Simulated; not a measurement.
# Single-point calculation, with input and output: La2ScGa9Pd6

The run: single-point calculation of La2ScGa9Pd6 (defect cell, 18 atoms in the cell). Method and program: DFT, revPBE, plane waves, PAW, no spin polarisation.

The structure derives from an entry of the Crystallography Open Database. Figures and captions count atoms from 1; the log counts them from 0 in places.

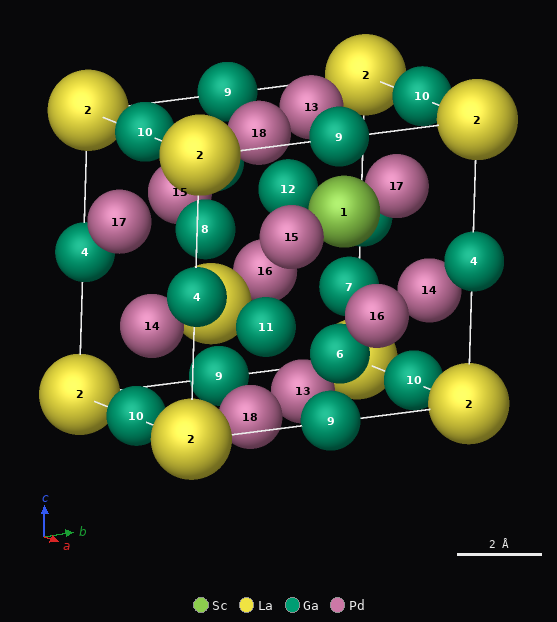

Fig. 1: The input geometry (spheres-only view of the cell of the calculation, seen slightly off an axis; atoms are numbered from 1 in the order of the input). An atom can appear more than once, as a periodic image.

**The input**
```yaml
crystal:
  lattice:
    - [-2.7404416579, 4.7465841867, 4.3339450851]
    - [-2.7404416579, -4.7465841867, 4.3339450851]
    - [5.4808833158, 0.0, 4.3339450851]
  atoms:
    - { symbol: Sc, position: [0.665451786, 0.6670977758, 0.667894938] }
    - { symbol: La, position: [0.0003819223, 0.0019108726, 0.00293488] }
    - { symbol: La, position: [0.3305940341, 0.332164432, 0.3330883595] }
    - { symbol: Ga, position: [1.0033610573, 1.0049183021, 0.5035940964] }
    - { symbol: Ga, position: [0.3277092335, 0.3292639195, 0.8327444723] }
    - { symbol: Ga, position: [0.6655164071, 0.6670526181, 0.1681312236] }
    - { symbol: Ga, position: [0.3275670366, 0.8317279874, 0.3301099795] }
    - { symbol: Ga, position: [0.6656144538, 0.1669953899, 0.6681261119] }
    - { symbol: Ga, position: [0.0035005709, 0.5025650341, 0.0060275676] }
    - { symbol: Ga, position: [0.5010125488, 0.0049834167, 0.0059521061] }
    - { symbol: Ga, position: [0.8301724009, 0.3291064903, 0.3301025291] }
    - { symbol: Ga, position: [0.1655634989, 0.6671646056, 0.6681727161] }
    - { symbol: Pd, position: [0.348450209, 0.6671590429, 0.9851904528] }
    - { symbol: Pd, position: [0.6654889632, 0.984208743, 0.3509558335] }
    - { symbol: Pd, position: [-0.0173527142, 0.3500220099, 0.6680552198] }
    - { symbol: Pd, position: [0.9826188367, 0.6670618093, 0.3510261772] }
    - { symbol: Pd, position: [0.3484155744, 0.9842770789, 0.6680225176] }
    - { symbol: Pd, position: [0.6656024589, 0.3499910603, -0.0148754512] }
  symmetry: { detect: false }
basis:
  xc_grid: 2
kpoints:
  mp_grid: { grid: [3, 3, 3], shift: [0.0, 0.0, 0.0] }
hamiltonian:
  xc: revpbe
scf:
  occupations: { method: cold, width: 0.2 }
output:
  forces: true
  eigenvalues: true
```

Launched with:
```bash
dft run input.yaml --threads 8 --pin off --max-ram 14336MiB --backend cpu --events-out ev --progress --plain --runs-dir out
```

**What the program printed**
```
Engine: dft, x86_64-unknown-linux-gnu
Pseudopotentials: kind: paw
Pseudopotential: Sc, paw, valence charge 11, recommended cutoff 420 eV (normal), Sc.paw
Pseudopotential: La, paw, valence charge 11, recommended cutoff 420 eV (normal), La.paw
Pseudopotential: Ga, paw, valence charge 13, recommended cutoff 420 eV (normal), Ga.paw
Pseudopotential: Pd, paw, valence charge 18, recommended cutoff 420 eV (normal), Pd.paw
Functional definition: revPBE
  parameter kappa = 1.245
  parameter beta = 0.06672455060314922
  exchange = pbe_x(kappa = kappa, mu = beta*pi^2/3)
  correlation = pbe_c(beta = beta)
Crystal: 18 atoms, lattice volume = 338.249 Å³
Basis set: ecut = 420 eV, 6669 PW (Γ), exchange–correlation on 96×96×96 points (8 copies of the dense FFT grid, shifted against one another)
Bands: 155, of which v1, the nominal top of the filled ones, is band 129 counted from 1 (128 counted from 0)
Symmetry: 1 space group operations
k-points: 14 of 27 (time reversal used)
Non-local potential: Sc, projectors of the file, l = 0: 3, l = 1: 2, l = 2: 3, l = 3: 1
Non-local potential: La, projectors of the file, l = 0: 3, l = 1: 2, l = 2: 2, l = 3: 3
Non-local potential: Ga, projectors of the file, l = 0: 2, l = 1: 2, l = 2: 3, l = 3: 1
Non-local potential: Pd, projectors of the file, l = 0: 2, l = 1: 2, l = 2: 2, l = 3: 1
PAW form: soft (Blöchl's): semilocal exchange-correlation on the pseudo side does not see the compensation charge
PAW frozen core: Sc, regenerated for the run's functional, and the local potential with it (the file was generated under x = pbe(κ = 0.804, μ = 0.2195149727645171), c = pbe(β = 0.06672455060314922))
PAW frozen core: La, regenerated for the run's functional, and the local potential with it (the file was generated under x = pbe(κ = 0.804, μ = 0.2195149727645171), c = pbe(β = 0.06672455060314922))
PAW frozen core: Ga, regenerated for the run's functional, and the local potential with it (the file was generated under x = pbe(κ = 0.804, μ = 0.2195149727645171), c = pbe(β = 0.06672455060314922))
PAW frozen core: Pd, regenerated for the run's functional, and the local potential with it (the file was generated under x = pbe(κ = 0.804, μ = 0.2195149727645171), c = pbe(β = 0.06672455060314922))
PAW one-centre angular grid: Sc, 590 points (default); XC on 64 Gauss nodes
PAW one-centre angular grid: La, 590 points (default); XC on 64 Gauss nodes
PAW one-centre angular grid: Ga, 590 points (default); XC on 64 Gauss nodes
PAW one-centre angular grid: Pd, 590 points (default); XC on 64 Gauss nodes
Initial density: superposition of atomic densities (neutral atoms: chi_scale 0, normalization atom), corrected by the library's trained network
Initial wavefunctions: pseudopotential atomic-orbital guess
Functional: x = revpbe(κ = 1.245, μ = 0.2195149727645171), c = pbe(β = 0.06672455060314922)
SCF iter   1: F=—  HF=-90618.571606 eV  |F-HF|=—  |Δ(HF+E_count)|=         —  Δρ=4.52e-3  dr2=9.08e-2  ethr=1.77e-3  ⟨swp⟩=6.0  Hψ=7544  notcnv=0
preconditioner: auto → Kerker (q_TF=auto, 2.608 Å⁻¹)  [metal: Δε(μ)=0.079 eV  Ē_g=11.326 eV  σ=0.200 eV  W_gap=0.23  n_scr=92 (ndim 8)  ℏωp=28.4 eV  f_vac=0.000  D(μ)=3.46/eV (n_scr^D=18)]
SCF iter   2: F=—  HF=-90618.562486 eV  |F-HF|=—  |Δ(HF+E_count)|=   9.12e-3  S|Δr|=    0.00e0  Δρ=2.04e-3  dr2=2.40e-2  ethr=3.52e-5  ⟨swp⟩=2.9  Hψ=3871  notcnv=0
SCF iter   3: F=—  HF=-90618.560755 eV  |F-HF|=—  |Δ(HF+E_count)|=   1.73e-3  S|Δr|=    0.00e0  Δρ=9.19e-4  dr2=4.88e-3  ethr=9.29e-6  ⟨swp⟩=2.9  Hψ=3351  notcnv=0
SCF iter   4: F=—  HF=-90618.559965 eV  |F-HF|=—  |Δ(HF+E_count)|=   7.90e-4  S|Δr|=    0.00e0  Δρ=2.96e-4  dr2=6.58e-4  ethr=1.89e-6  ⟨swp⟩=2.0  Hψ=3243  notcnv=0
SCF iter   5: F=—  HF=-90618.559857 eV  |F-HF|=—  |Δ(HF+E_count)|=   1.08e-4  S|Δr|=    0.00e0  Δρ=1.18e-4  dr2=1.11e-4  ethr=2.55e-7  ⟨swp⟩=2.0  Hψ=3489  notcnv=0
SCF iter   6: F=—  HF=-90618.559841 eV  |F-HF|=—  |Δ(HF+E_count)|=   1.66e-5  S|Δr|=    0.00e0  Δρ=2.70e-5  dr2=5.85e-6  ethr=4.31e-8  ⟨swp⟩=2.0  Hψ=3678  notcnv=0
SCF iter   7: F=—  HF=-90618.560108 eV  |F-HF|=—  |Δ(HF+E_count)|=   2.68e-4  S|Δr|=    0.00e0  Δρ=7.82e-6  dr2=5.74e-7  ethr=2.27e-9  ⟨swp⟩=2.0  Hψ=3608  notcnv=0
SCF iter   8: F=-90618.560108 eV  HF=-90618.560108 eV  |F-HF|=1.41e-8  |Δ(HF+E_count)|=   8.69e-8  S|Δr|=    0.00e0  Δρ=2.53e-6  dr2=3.57e-8  ethr=3.88e-11  ⟨swp⟩=8.9  Hψ=9891  notcnv=0
SCF 1 converged in 8 iterations: F = -90618.560108 eV  dr2 = 3.57e-8
  greatest PAW one-centre occupation: 1.000 electrons in one spin orbital (limit 2), on the Pd atom at site 14 (counted from 0), in its partial waves of l = 0
SCF converged after 8 iterations
Stability not checked: this state was not tested for a lower state beside it, because cold or Methfessel-Paxton smearing, or corrected tetrahedra, fill the levels in a way that the test cannot read (fill_not_monotonic; see scf.lower_state_search)
Free energy (F): -90618.560108 eV
Harris-Foulkes:  -90618.560108 eV  (|F-HF|=1.41e-8)
Internal energy: -90618.626487 eV  (E = F + TS)
E sigma→0 (E₀):  -90618.582234 eV
Entropy (-TS):   0.066379 eV (3.688 meV/atom)
Fermi energy:    13.387635 eV
--- Per-component energies (eV) ---
  E_band       = -1630.912237
  E_kinetic    = 4767.224901
  E_local      = -33106.907712  (includes V_loc(G=0)·N_el)
  E_nonlocal   = 5382.274564
  E_hartree    = 14726.925891
  E_xc         = -2021.240842
  E_vxc        = -2218.316071  (∫ρ·V_xc dr)
  E_paw        = -52271.962250  (= ΣΔE_a)
  E_vpaw       = -5909.054038  (= ΣTr[D̂ρ^β])
  E_aug_tail   = 0.000293  (compensation charges beyond the density's cutoff)
  E_ewald      = -28093.550546
  E_core_change = -1.390785  (= ΣΔE_core)
  E_smearing   = 0.066379  (= −TS)
  E_closure    = -0.000000  (closes the sum)
  Σ components = -90618.560108   (vs F -90618.560108, Δ=0.00e0)
--- Forces (eV/Å), atoms counted from 1 ---
  atom   1  Sc     0.00143486     0.00135096     0.00174871
  atom   2  La    -0.00144704    -0.00112956    -0.00999292
  atom   3  La     0.00255376     0.00018343     0.01923253
  atom   4  Ga     0.00675279     0.00016528     0.01464107
  atom   5  Ga    -0.00978089     0.00023327    -0.01934393
  atom   6  Ga     0.00075060     0.00048855    -0.00033142
  atom   7  Ga     0.00608942     0.00805817    -0.01325137
  atom   8  Ga    -0.00134177    -0.00232971    -0.00125605
  atom   9  Ga    -0.00402378    -0.00724646     0.00979196
  atom  10  Ga    -0.00426684     0.00660363     0.01318615
  atom  11  Ga     0.00562865    -0.00838895    -0.01271308
  atom  12  Ga    -0.00182114     0.00158724    -0.00536425
  atom  13  Pd     0.03085761    -0.01644064    -0.00001061
  atom  14  Pd    -0.03165617    -0.01740246     0.00018785
  atom  15  Pd    -0.00032776     0.03681006     0.00115098
  atom  16  Pd    -0.03157818     0.01759377     0.00045395
  atom  17  Pd     0.00053583    -0.03631313     0.00073902
  atom  18  Pd     0.03163970     0.01617674     0.00113189
  max |Σ_I F_I| component: 4.72e-7 eV/Å
--- Band table (eV; the first three rows and the last of 14) ---
  k-point 0: bands = ["-71.2036", "-71.2023", "-71.2015", "-71.1999", "-71.1992", "-71.1977", "-37.1824", "-37.0447", "-37.0431", "-37.0422", "-37.0395", "-37.0386", "-37.0359", "-36.9206", "-36.9138", "-36.9134", "-36.9066", "-36.9049", "-36.9042", "-36.8839", "-36.8835", "-36.8791", "-36.8683", "-36.8678", "-36.8581", "-19.1422", "-19.1343", "-15.7686", "-15.6699", "-15.6698", "-2.9813", "-2.9275", "-2.9273", "-2.9224", "-2.9223", "-2.8511", "-1.6601", "-1.5425", "-1.5425", "-1.4980", "-1.4772", "-1.4521", "-1.4520", "-1.4517", "-1.4296", "-1.4295", "-1.3907", "-1.3907", "-1.3664", "-1.3628", "-1.3628", "-1.3507", "-1.3507", "-1.3423", "-1.3423", "-1.3176", "-1.3176", "-1.3148", "-1.2949", "-1.2684", "-1.2596", "-1.2596", "-1.2490", "-1.2468", "-1.2468", "-1.2401", "-1.2400", "-1.2369", "-1.2320", "-1.2320", "-1.2250", "-1.2216", "-1.2216", "-1.2094", "-1.2002", "-1.2002", "-1.1980", "-1.1791", "-1.1595", "-1.1595", "-1.0649", "3.5313", "5.5775", "5.5778", "5.6917", "5.6920", "7.5301", "7.5862", "8.0191", "8.9870", "8.9877", "9.1653", "9.1653", "9.3919", "9.3923", "9.4005", "9.4830", "9.5729", "9.5730", "9.6278", "9.8417", "9.8418", "9.9273", "9.9274", "10.1865", "10.1866", "10.6245", "10.6247", "10.6385", "10.6911", "10.7249", "11.0691", "11.0700", "11.0811", "11.0813", "11.1099", "11.1322", "11.1323", "11.3867", "11.4633", "11.7459", "11.7468", "11.8757", "11.8759", "12.2336", "12.8401", "12.9444", "12.9445", "13.1549", "13.4396", "13.5335", "13.8845", "13.8846", "14.1831", "14.1833", "14.9838", "14.9839", "15.2689", "15.2692", "15.2888", "15.3512", "15.5344", "15.5345", "15.5617", "15.5734", "15.5735", "15.6224", "15.6601", "15.6843", "15.6878", "15.6878", "15.7036", "15.7190", "15.7566", "15.7568"]
  k-point 1: bands = ["-71.2035", "-71.2025", "-71.2016", "-71.1997", "-71.1992", "-71.1978", "-37.1823", "-37.0447", "-37.0432", "-37.0426", "-37.0388", "-37.0385", "-37.0361", "-36.9203", "-36.9137", "-36.9123", "-36.9100", "-36.9060", "-36.9023", "-36.8836", "-36.8820", "-36.8788", "-36.8684", "-36.8681", "-36.8584", "-19.1418", "-19.1347", "-15.7687", "-15.6699", "-15.6698", "-2.9833", "-2.9471", "-2.9266", "-2.9239", "-2.9195", "-2.8579", "-1.6223", "-1.5436", "-1.5363", "-1.5340", "-1.5119", "-1.5045", "-1.4524", "-1.4413", "-1.4230", "-1.4179", "-1.4043", "-1.3643", "-1.3551", "-1.3546", "-1.3431", "-1.3412", "-1.3401", "-1.3350", "-1.3222", "-1.3161", "-1.3015", "-1.2950", "-1.2936", "-1.2884", "-1.2731", "-1.2712", "-1.2697", "-1.2658", "-1.2566", "-1.2518", "-1.2505", "-1.2443", "-1.2325", "-1.2209", "-1.2174", "-1.2162", "-1.2050", "-1.2040", "-1.2035", "-1.1912", "-1.1753", "-1.1666", "-1.1628", "-1.1471", "-1.0979", "3.8696", "4.7140", "5.4119", "6.2072", "6.2459", "7.1753", "7.5795", "7.9499", "8.6622", "9.2029", "9.2333", "9.2908", "9.3702", "9.4602", "9.5172", "9.5922", "9.6752", "9.7025", "9.7502", "9.7587", "9.8028", "9.9284", "10.0383", "10.1589", "10.2092", "10.2583", "10.4348", "10.4621", "10.5637", "10.6504", "10.6750", "10.7303", "10.8258", "10.9408", "11.0208", "11.0632", "11.1171", "11.2390", "11.3858", "11.6881", "11.7144", "11.9611", "12.4189", "12.5961", "12.8156", "13.0691", "13.1018", "13.1024", "13.4649", "13.5006", "13.7707", "14.4172", "14.8592", "14.8775", "15.0793", "15.1378", "15.1725", "15.3285", "15.3942", "15.4098", "15.5206", "15.5390", "15.5572", "15.5588", "15.5763", "15.6000", "15.6102", "15.6574", "15.6691", "15.6703", "15.7289", "15.7937", "15.9360", "16.0880"]
  k-point 2: bands = ["-71.2035", "-71.2024", "-71.2016", "-71.1998", "-71.1991", "-71.1978", "-37.1823", "-37.0447", "-37.0433", "-37.0423", "-37.0393", "-37.0380", "-37.0362", "-36.9203", "-36.9136", "-36.9126", "-36.9096", "-36.9063", "-36.9023", "-36.8836", "-36.8823", "-36.8784", "-36.8690", "-36.8677", "-36.8584", "-19.1418", "-19.1347", "-15.7687", "-15.6699", "-15.6698", "-2.9833", "-2.9472", "-2.9265", "-2.9238", "-2.9196", "-2.8579", "-1.6223", "-1.5436", "-1.5363", "-1.5340", "-1.5119", "-1.5045", "-1.4524", "-1.4413", "-1.4230", "-1.4179", "-1.4043", "-1.3643", "-1.3550", "-1.3546", "-1.3431", "-1.3412", "-1.3401", "-1.3350", "-1.3222", "-1.3161", "-1.3015", "-1.2950", "-1.2936", "-1.2884", "-1.2731", "-1.2713", "-1.2697", "-1.2658", "-1.2566", "-1.2518", "-1.2506", "-1.2443", "-1.2325", "-1.2209", "-1.2174", "-1.2162", "-1.2050", "-1.2040", "-1.2036", "-1.1912", "-1.1752", "-1.1666", "-1.1628", "-1.1472", "-1.0979", "3.8696", "4.7140", "5.4120", "6.2071", "6.2460", "7.1753", "7.5795", "7.9500", "8.6619", "9.2028", "9.2334", "9.2908", "9.3706", "9.4602", "9.5173", "9.5919", "9.6756", "9.7029", "9.7500", "9.7586", "9.8031", "9.9282", "10.0381", "10.1591", "10.2089", "10.2583", "10.4346", "10.4622", "10.5623", "10.6499", "10.6762", "10.7311", "10.8258", "10.9409", "11.0210", "11.0632", "11.1162", "11.2393", "11.3864", "11.6882", "11.7143", "11.9603", "12.4190", "12.5961", "12.8154", "13.0690", "13.1022", "13.1026", "13.4649", "13.5007", "13.7711", "14.4173", "14.8596", "14.8775", "15.0793", "15.1377", "15.1721", "15.3290", "15.3943", "15.4097", "15.5205", "15.5390", "15.5572", "15.5589", "15.5762", "15.6001", "15.6101", "15.6574", "15.6691", "15.6702", "15.7288", "15.7934", "15.9361", "16.0875"]
  k-point 13: bands = ["-71.2035", "-71.2025", "-71.2016", "-71.1998", "-71.1991", "-71.1978", "-37.1823", "-37.0454", "-37.0430", "-37.0421", "-37.0390", "-37.0381", "-37.0364", "-36.9203", "-36.9135", "-36.9124", "-36.9098", "-36.9062", "-36.9024", "-36.8837", "-36.8823", "-36.8785", "-36.8689", "-36.8677", "-36.8584", "-19.1411", "-19.1352", "-15.7687", "-15.6699", "-15.6698", "-2.9975", "-2.9521", "-2.9505", "-2.9226", "-2.9217", "-2.8621", "-1.6072", "-1.5459", "-1.5391", "-1.5337", "-1.5122", "-1.5038", "-1.4823", "-1.4492", "-1.4112", "-1.4080", "-1.4045", "-1.3682", "-1.3572", "-1.3426", "-1.3358", "-1.3327", "-1.3260", "-1.3251", "-1.3199", "-1.3125", "-1.2979", "-1.2959", "-1.2942", "-1.2896", "-1.2748", "-1.2709", "-1.2688", "-1.2633", "-1.2600", "-1.2573", "-1.2526", "-1.2459", "-1.2320", "-1.2202", "-1.2179", "-1.2158", "-1.2065", "-1.2047", "-1.1978", "-1.1873", "-1.1761", "-1.1654", "-1.1603", "-1.1451", "-1.0990", "4.4911", "4.8461", "5.0016", "5.7690", "6.0333", "7.5705", "7.8941", "8.0534", "8.1710", "8.3406", "9.1371", "9.4420", "9.4677", "9.6089", "9.6325", "9.6557", "9.7049", "9.7094", "9.7451", "9.7682", "9.8930", "9.9558", "9.9667", "9.9906", "10.0526", "10.0888", "10.1210", "10.2439", "10.5560", "10.5841", "10.6606", "10.7666", "10.8386", "10.9079", "11.0009", "11.0406", "11.1520", "11.3212", "11.4230", "12.1224", "12.2623", "12.5081", "12.5334", "12.6110", "12.7984", "12.8796", "12.9718", "13.0225", "13.0969", "14.1183", "14.3851", "14.4135", "14.6230", "14.7430", "14.8051", "15.2215", "15.2349", "15.3073", "15.3345", "15.4185", "15.4210", "15.4338", "15.5545", "15.5805", "15.5897", "15.6025", "15.6225", "15.6364", "15.6817", "15.7212", "15.7466", "16.0240", "16.1673", "16.4180"]
```

**Results in brief**

- outcome: converged
- electrons treated: 258
- free energy: −90618.5601 eV
- Fermi energy: 13.388 eV
- gap on the k-point mesh: none (metallic)
- largest force (length of the vector): 0.037 eV/Å
- hardware: 8 threads of Intel Xeon (Sapphire Rapids), 32 GiB of memory available, shared host
- wall time: 6.9 s (CPU time 53 s)
- peak memory: 2.4 GiB

**Remarks**

Settings chosen away from the usual ones: crystal.symmetry set to {"detect": false}; scf.occupations.method set to cold (from gaussian); scf.occupations.width set to 0.2 (from 0.05); hamiltonian.xc set to revpbe (from pbe); basis.ecutwfc removed. These settings are looser than, or depart from, a standard set-up, so the numbers are not reference values for this system.
